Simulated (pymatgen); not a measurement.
# ZrPt₃: neutron powder diffraction

ZrPt₃ is hexagonal, space group P6₃/mmc (No. 194). The neutron powder pattern was calculated from the crystal structure from 0° to 55° for neutrons of 1.225 Å (kinematic theory, the nuclei alone scatter, a B factor of 0.4 Å²). Lines under 2 % of the strongest are left out.

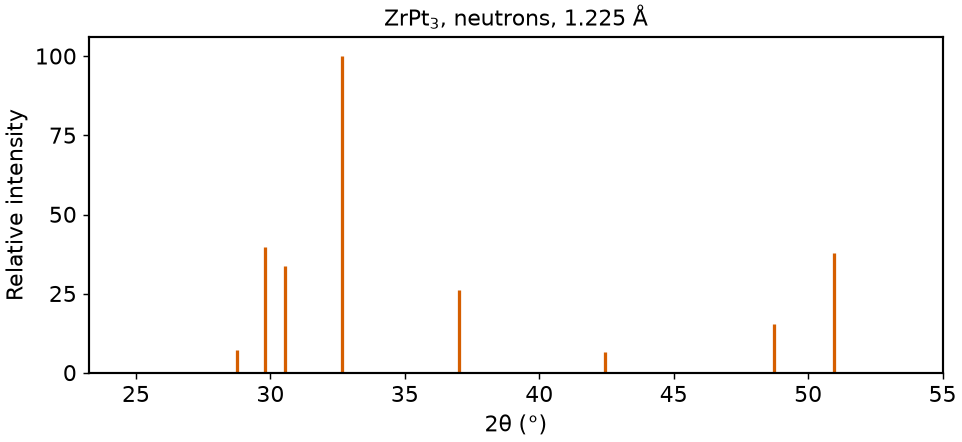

## Exercises

1. Which spacing of lattice planes gives the strongest line?
2. (220) stands at 50.98° and (004) at 30.55°. What are a and c of this hexagonal cell?
3. Where would the line at 29.79° stand with neutrons of 1.54 Å?

## Answers

1. d = λ / (2 sin θ) = 1.2250 / (2 × sin 16.330°) = 2.178 Å; the planes are (202).
2. (220) gives a = d√(4(h² + hk + k²)/3) = 1.423 × 4.000 = 5.69 Å; (004) gives c = 4d = 4 × 2.325 = 9.30 Å.
3. The spacing stays at 2.383 Å, so sin θ = 1.54 / (2 × 2.383) = 0.3231 and 2θ = 37.7°.

The run (pymatgen, neutron powder pattern, ZrPt3) took 3.6 s on 1 thread of Arm Neoverse N1, shared host.
